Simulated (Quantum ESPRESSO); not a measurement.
# C₆H₁₂N₃P: electron bands

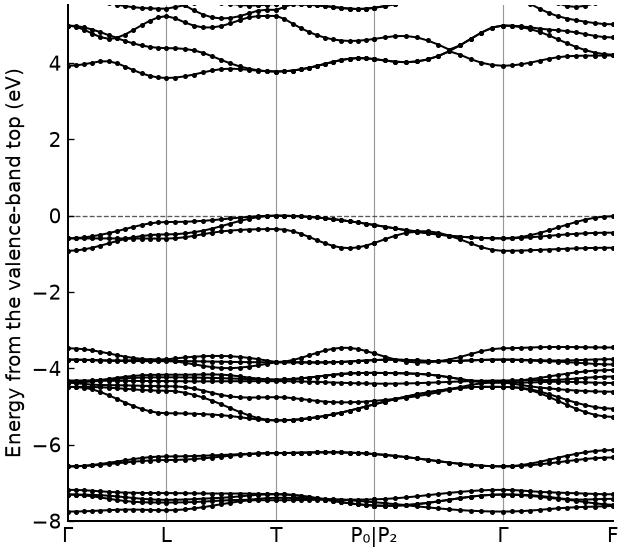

C₆H₁₂N₃P in the trigonal space group R3m, a = 9.618 Å and c = 7.005 Å. The plot shows bands taken from an LDA calculation by Quantum ESPRESSO (a plane-wave cutoff of 544 eV and 4 × 4 × 4 k-points). Dots are the computed points. Zero is the top of the valence band.

Along this path the valence-band top lies at T and the conduction-band bottom at L. The gap between them is 3.61 eV and indirect; the smallest vertical gap is 3.77 eV, at L. The top valence bands (3 of them) reach down to −0.9 eV. A gap of 2.5 eV parts them from the next set. LDA as a rule gives too small a gap, so the measured one is probably larger.

Measured cost of this study's runs, whether or not they are used above (Quantum ESPRESSO's pw.x, LDA, PH12C6N3, 22 atoms, cutoff 544.2 eV), all on 2 MPI ranks of Arm Neoverse V2, shared host:

| run | k-mesh | wall time |
| --- | --- | --- |
| SCF | 4×4×4 | 43 s |
| bands at fixed density | – | 6.9 min |

Each time is that of one step. Some steps read the files of earlier runs, which need not all be listed here.

[This study's Quantum ESPRESSO runs used version 7.5.]
